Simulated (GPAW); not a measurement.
## How CdO (Monteponite) absorbs and reflects light

Aim: the dielectric function of CdO (Monteponite), and the optical constants that follow from it.

Method: DFT, PBE, plane-wave PAW (GPAW data sets), scalar-relativistic, RPA, optical limit, in GPAW 26.7.0.

## Step 1: Set-up

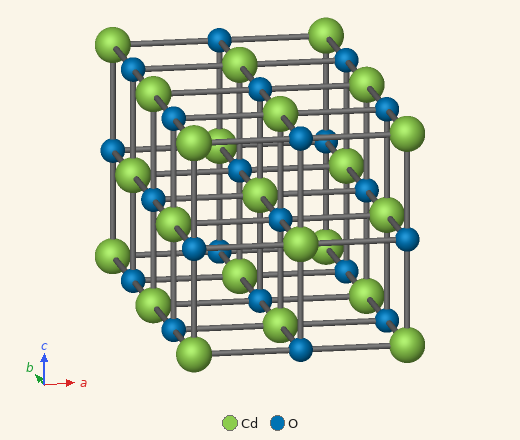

Start, viewed slightly off an axis; cadmium green, oxygen blue. 1×2×1 cells are drawn. This picture shows the conventional cell, with its axes. Some periodic images of atoms are drawn too.

As a file:

```xyz
2
Lattice="0.0000 2.3495 2.3495 2.3495 0.0000 2.3495 2.3495 2.3495 0.0000" Properties=species:S:1:pos:R:3 pbc="T T T"
Cd    0.0000    0.0000    0.0000
O     2.3495    2.3495    2.3495
```

## Step 2: Bands for the response

The response needs many more empty bands than the density does.

This step: DFT, PBE, plane-wave PAW (GPAW data sets), scalar-relativistic, bands at fixed density (GPAW 26.7.0).

The input, nscf.py:

```python
from ase.dft.bandgap import bandgap
from gpaw import GPAW, FermiDirac

calc = GPAW('gs.gpw').fixed_density(kpts={'size': (13, 13, 13), 'gamma': True}, nbands=37, convergence={'bands': 31},
                                    occupations=FermiDirac(0.05), txt='nscf.txt')
print('gap (eV)', bandgap(calc, output=None)[0])
print('direct gap (eV)', bandgap(calc, direct=True, output=None)[0])
print('top band over the Fermi level (eV)', min(calc.get_eigenvalues(kpt=k)[30] for k in range(len(calc.get_ibz_k_points()))) - calc.get_fermi_level())
calc.write('full.gpw', mode='all')
```

Started as:

```bash
OMP_NUM_THREADS=1 python nscf.py
```

Numbers of over 12 decimals in the logs are rounded to 6 here.

Log:

```text
Diagonalizing LCAO Hamiltonian
Converting LCAO to pw mode
convergence criteria:
- Maximum integral of absolute [eigenst]ate change: 4e-08 eV^2 / valence electron
maximum number of iterations: 150

SCF iterations
|iter     |      energy | eigst |  dens |
|iter:   1||             | +3.46 |       |
|iter:   2||             | +1.83 |       |
|iter:   3||             | +0.30 |       |
|iter:   4||             | -0.70 |       |
|iter:   5||             | -1.89 |       |
|iter:   6||             | -2.69 |       |
|iter:   7||             | -3.80 |       |
|iter:   8||             | -4.49 |       |
|iter:   9||             | -5.08 |       |
|iter:  10||             | -5.64 |       |
|iter:  11||             | -6.18 |       |
|iter:  12||             | -6.68 |       |
|iter:  13||             | -7.10 |       |
|iter:  14||             | -7.46c|       |
SCF steps: 14
  __  _  _
 | _ |_)|_||  |
 |__||  | ||/\| - 26.7.0

Versions:
  Python: 3.12.14
  ASE:    3.29.0
  Numpy:  2.5.5
  Scipy:  1.18.1
  Libxc:  7.0.0

Input parameters:
  mode=PW(ecut=500.0),
  convergence={'bands': 31},
  gpts=array([18, 18, 18]),
  kpts=MonkhorstPack(size=(13, 13, 13), gamma=True),
  maxiter=150,
  nbands=37,
  occupations=Occupations(name='fermi-dirac', width=0.05, fixmagmom=False),
  parallel={},
  xc=XC(name='PBE')

--- standard output ---
gap (eV) 0.0
direct gap (eV) 0.0
top band over the Fermi level (eV) 43.957276
```

Elapsed: 67 s, on 1 thread of Arm Neoverse V1, shared host; peak memory 0.18 GiB.

## Step 3: Dielectric function, RPA

Local fields let the induced charge screen the field inside the cell, which as a rule lowers ε, most along directions where the density is uneven.

This step: DFT, PBE, plane-wave PAW (GPAW data sets), scalar-relativistic, RPA, optical limit (GPAW 26.7.0).

The input, df.py:

```python
from gpaw.response.df import DielectricFunction

df = DielectricFunction('full.gpw', frequencies={'type': 'nonlinear', 'domega0': 0.03, 'omega2': 8},
                        ecut=50,
                        eta=0.15,
                        nbands=31,
                        rate=0.05,
                        txt='df.txt')
for direction in ['x']:
    df.get_dielectric_function(xc='RPA', direction=direction, filename=f'df_{direction}.csv')
```

Started as:

```bash
OMP_NUM_THREADS=1 python df.py
```

Log:

```text
Using integrator: PointIntegrator
NonLinearFrequencyDescriptor(from 0.000 to 67.765 eV, 502 points)
Nonperiodic BCs:  [False False False]
Using integrator: PointIntegrator
NonLinearFrequencyDescriptor(from 0.000 to 67.765 eV, 502 points)
Nonperiodic BCs:  [False False False]
Using integrator: PointIntegrator

Calculating chi0 body with:
    Ground state adapter containing:
    Number of spins: 1
    Number of kpoints: 2197
    Number of irreducible kpoints: 84
    Number of completely occupied states: 7
    Number of partially occupied states: 10

    Linear response parametrization:
    q_c: [0.0, 0.0, 0.0]
    Number of frequency points: 502
    Planewave cutoff: 50.0
    Number of bands: 31
    Number of planewaves: 15
    Broadening (eta): 0.15

Integrating chi0 body.

Symmetries of q_c:
    Direct symmetries (Uq -> q): 48
    Indirect symmetries (TUq -> q): 0
In total 48 allowed symmetries.

84 groups of equivalent kpoints. 96.176604% reduction.

Integral kind: spectral function

Calculating chi0 optical extensions with:
    Ground state adapter containing:
    Number of spins: 1
    Number of kpoints: 2197
    Number of irreducible kpoints: 84
    Number of completely occupied states: 7
    Number of partially occupied states: 10

    Linear response parametrization:
    Number of frequency points: 502
    Planewave cutoff: 50.0
    Number of bands: 31
    Number of planewaves: 15
    Broadening (eta): 0.15
Integrating chi0 head and wings.

Symmetries of q_c:
    Direct symmetries (Uq -> q): 48
    Indirect symmetries (TUq -> q): 0
In total 48 allowed symmetries.

84 groups of equivalent kpoints. 96.176604% reduction.

Integral kind: spectral function wings

Calculating drude chi0 with:
    Number of frequency points:502
    Plasma frequency decay rate: 0.05 eV

    Ground state adapter containing:
    Number of spins: 1
    Number of kpoints: 2197
    Number of irreducible kpoints: 84
    Number of completely occupied states: 7
    Number of partially occupied states: 10

Symmetries of q_c:
    Direct symmetries (Uq -> q): 48
    Indirect symmetries (TUq -> q): 0
In total 48 allowed symmetries.

84 groups of equivalent kpoints. 96.176604% reduction.

Integral kind: intraband
Plasma frequency:
[[1.06-0.j 0.  +0.j 0.  +0.j]
 [0.  +0.j 1.06-0.j 0.  -0.j]
 [0.  +0.j 0.  -0.j 1.06-0.j]]
```

Run time: 11 s. Hardware: 1 thread; peak memory 0.22 GiB.

Some rows of df_x.csv (energy; Re and Im without local fields; Re and Im with them):

```text
0.000000, 457.940250, -0.000000, 457.843408, -0.000000
0.429336, 0.674970, 1.522870, 0.579179, 1.523226
0.878195, 5.478387, 0.372297, 5.385578, 0.374004
1.347938, 7.367102, 1.031245, 7.284109, 1.040435
1.840057, 6.822592, 2.161078, 6.732505, 2.185768
2.356191, 7.012723, 3.047649, 6.921414, 3.091670
2.898142, 5.752782, 2.367182, 5.622955, 2.402608
3.467895, 5.025275, 3.391654, 4.863297, 3.449226
4.067647, 4.743176, 4.161428, 4.542077, 4.213317
4.699832, 3.805215, 4.381688, 3.552774, 4.390158
5.367152, 3.439478, 3.223435, 3.145783, 3.177634
6.072622, 3.842261, 3.349013, 3.492044, 3.155787
6.819608, 1.043869, 4.023401, 0.933913, 3.947478
7.611886, 2.404430, 2.832335, 2.167721, 2.667396
8.453705, 1.277567, 3.729173, 1.326061, 3.556675
9.349861, 0.908275, 2.415359, 0.741900, 2.366349
10.305790, 2.393062, 2.823170, 2.135576, 2.479324
11.327680, 2.378433, 3.115748, 2.236257, 2.607875
12.422601, 0.085113, 3.402908, 0.410437, 3.278609
13.598673, -0.723050, 2.263825, -0.666723, 2.338812
```

The Im ε, E ∥ x has structure finer than the step of the table below, so its rows give means over 1 eV, whole bins alone (the curve runs from 0.305 to 14.0 eV). Peaks (eV: height): 2.6: 4.01, 3.2: 4.19, 4.3: 4.56, 6.6: 5.42, 8.3: 3.85, 8.9: 3.84, 11.8: 4.03.

Sum at mesh points, not converged in k. Im ε, E ∥ x against photon energy; means over each step:

```csv
photon energy (eV),"Im ε, E ∥ x"
1,0.708
2,2.51
3,3.51
4,4.13
5,3.84
6,3.73
7,3.70
8,3.18
9,3.08
10,2.16
11,2.58
12,3.62
13,3.20
```

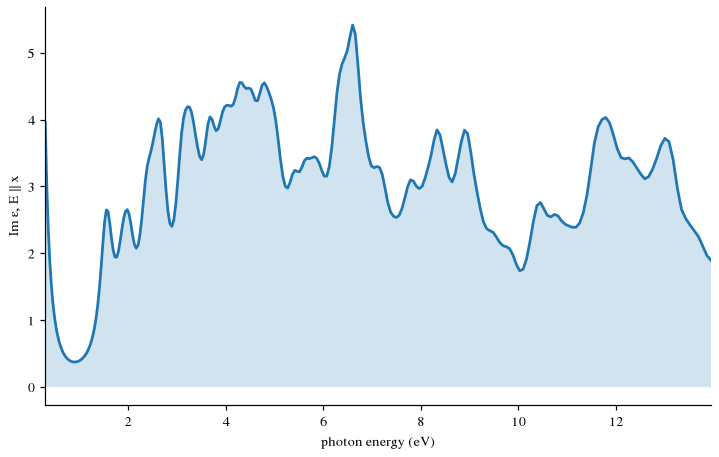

Im ε, E ∥ x against photon energy.

Values under 1 per cm are given as 1; sum at mesh points, not converged in k. Table of absorption coefficient, E ∥ x by photon energy:

```csv
photon energy (eV),"absorption coefficient, E ∥ x (1/cm)"
1,8162
2,1.0e5
3,1.7e5
4,3.6e5
5,5.5e5
6,4.9e5
7,7.5e5
8,7.1e5
9,1.1e6
10,6.6e5
11,8.9e5
12,1.5e6
13,1.8e6
```

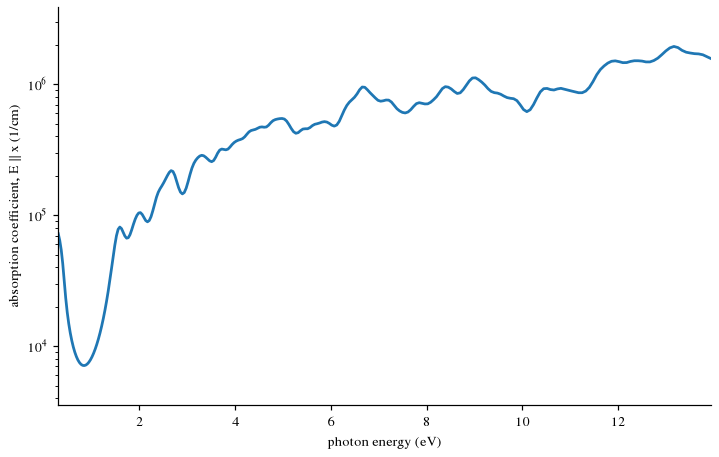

Absorption coefficient, E ∥ x, plotted against photon energy.

The reflectivity at normal incidence, E ∥ x has structure finer than the step of the table below, so its rows give means over 1 eV, whole bins alone (the curve runs from 0.305 to 14.0 eV). Peaks (eV: height): 2.4: 22.9, 3.1: 23.0, 6.7: 26.9, 8.4: 20.5, 9.0: 22.8, 13.3: 32.5.

Sum at mesh points, not converged in k. Reflectivity at normal incidence, E ∥ x against photon energy; means over each step:

```csv
photon energy (eV),"reflectivity at normal incidence, E ∥ x (%)"
1,16.6
2,21.3
3,21.2
4,21.6
5,19.4
6,19.0
7,20.2
8,16.7
9,18.8
10,12.0
11,13.8
12,21.8
13,26.6
```

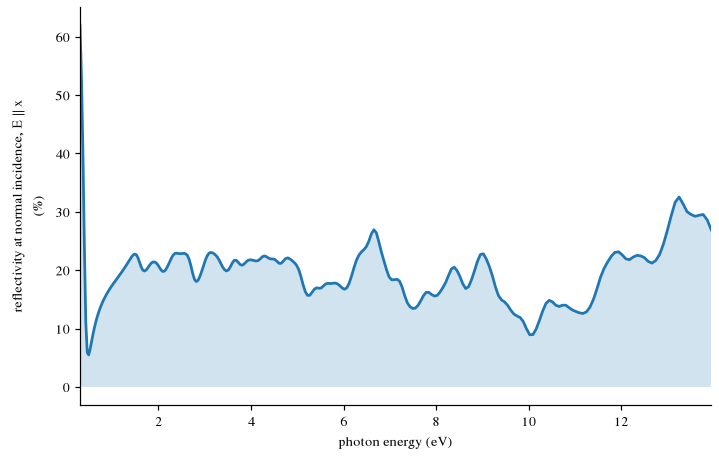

Reflectivity at normal incidence, E ∥ x, plotted against photon energy.

The loss function −Im 1/ε at q → 0, E ∥ x has structure finer than the step of the table below, so its rows give means over 1 eV, whole bins alone (the curve runs from 0.305 to 14.0 eV). Peaks (eV: height): 0.4: 0.574, 5.1: 0.202, 7.3: 0.294, 9.3: 0.385.

Sum at mesh points, not converged in k. Loss function −Im 1/ε at q → 0, E ∥ x against energy loss; means over each step:

```csv
energy loss (eV),"loss function −Im 1/ε at q → 0, E ∥ x"
1,0.0272
2,0.0506
3,0.0826
4,0.108
5,0.163
6,0.148
7,0.241
8,0.221
9,0.300
10,0.318
11,0.262
12,0.256
13,0.305
```

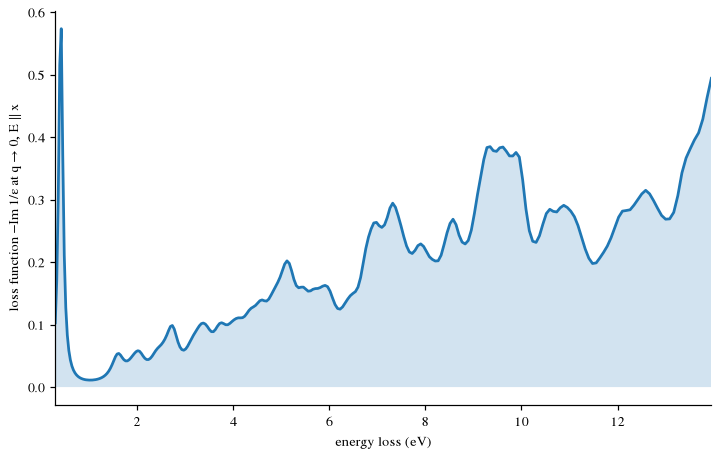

Loss function −Im 1/ε at q → 0, E ∥ x, plotted against energy loss.

The Im ε, E ∥ x has structure finer than the step of the table below, so its rows give means over 1 eV, whole bins alone (the curve runs from 0.305 to 14.0 eV). Peaks (eV: height): without local fields 2.6: 3.95, 3.2: 4.13, 4.8: 4.55, 6.6: 5.62, 8.3: 4.14, 8.9: 3.95, 11.7: 4.61; with local fields 2.6: 4.01, 3.2: 4.19, 4.3: 4.56, 6.6: 5.42, 8.3: 3.85, 8.9: 3.84, 11.8: 4.03.

Sum at mesh points, not converged in k. Im ε, E ∥ x against photon energy; means over each step:

```csv
photon energy (eV),without local fields,with local fields
1,0.703,0.708
2,2.48,2.51
3,3.46,3.51
4,4.08,4.13
5,3.85,3.84
6,3.92,3.73
7,3.82,3.70
8,3.42,3.18
9,3.15,3.08
10,2.37,2.16
11,3.01,2.58
12,3.96,3.62
13,3.17,3.20
```

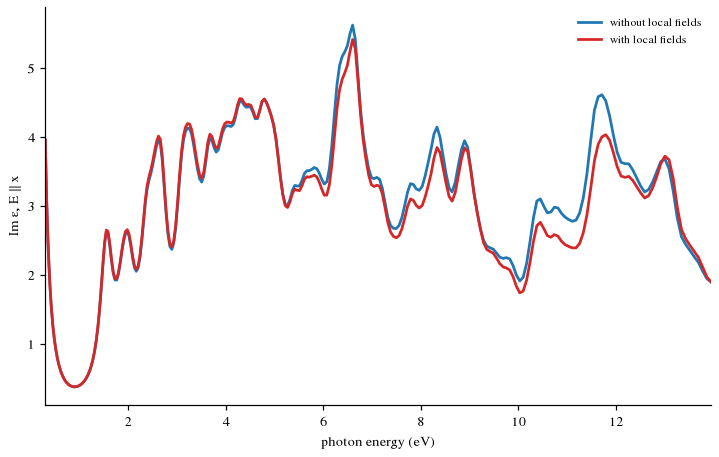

Im ε, E ∥ x against photon energy.

Optical constants at common wavelengths, from n + ik = √ε:

```csv
wavelength (nm),n,k,R (%),1/α
1550,2.24,0.089,14.7,1.4 µm
1064,2.56,0.103,19.2,822 nm
633,2.59,0.509,21.2,99 nm
405,2.61,0.667,22.6,48 nm
365,2.32,0.799,20.4,36 nm
248,1.90,1.079,20.6,18 nm
193,2.12,1.157,23.4,13 nm
```

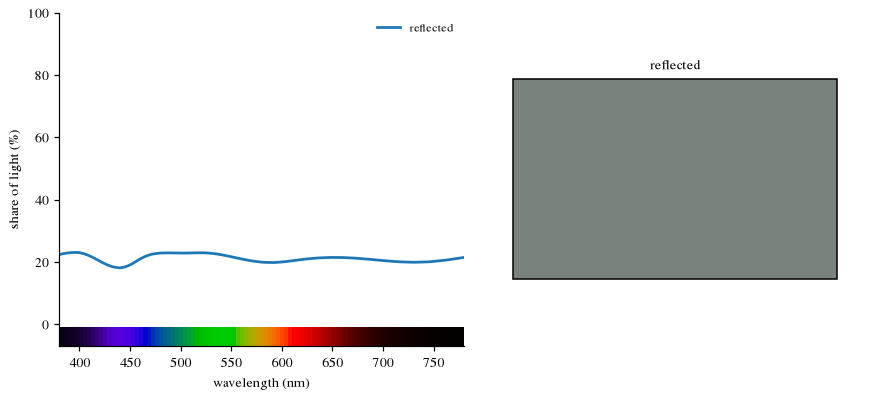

Light reflected across the visible range, with the colour that it makes of daylight (sRGB).

In reflection the computed colour is grey: x = 0.309, y = 0.339, luminous reflectivity 21 %.

## Step 4: What came out

At this level (PBE, RPA) CdO is a metal. The mesh is too coarse to trust the carriers' weight, the reflectivity or the colour to better than tens of per cent. In reflection the computed colour is grey: x = 0.309, y = 0.339, luminous reflectivity 21 %. The carriers' damping of 0.05 eV is typed, not computed; it shapes the response at the lowest energies. In this version of GPAW the matrix elements of the optical limit are incomplete, which can lower ε − 1 by up to a tenth where first-row anions or d states rule, and shift it by more in d metals. GPAW's carrier term has the form −ωp²/(ω + i·rate)², which damps like twice the rate and fails at low energy, so the curves leave the lowest energies out. The sum runs over mesh points 0.18 Å⁻¹ apart with no interpolation, so peaks are partly noise of the mesh, and the Drude plasma energy, a sum over the Fermi surface, isn't converged.

[Machine, clock and banner lines and Python warnings are left out of the logs.]

[Logs are printed without paths, hosts, clocks, repeated set-up lines and the standing remarks that a program may print on its own settings, such as how far it seeks lower states.]

[Hosts, paths, dates, database ids (printed as entryN), source tags and the programs' standing remarks are cut or masked in the printed files.]
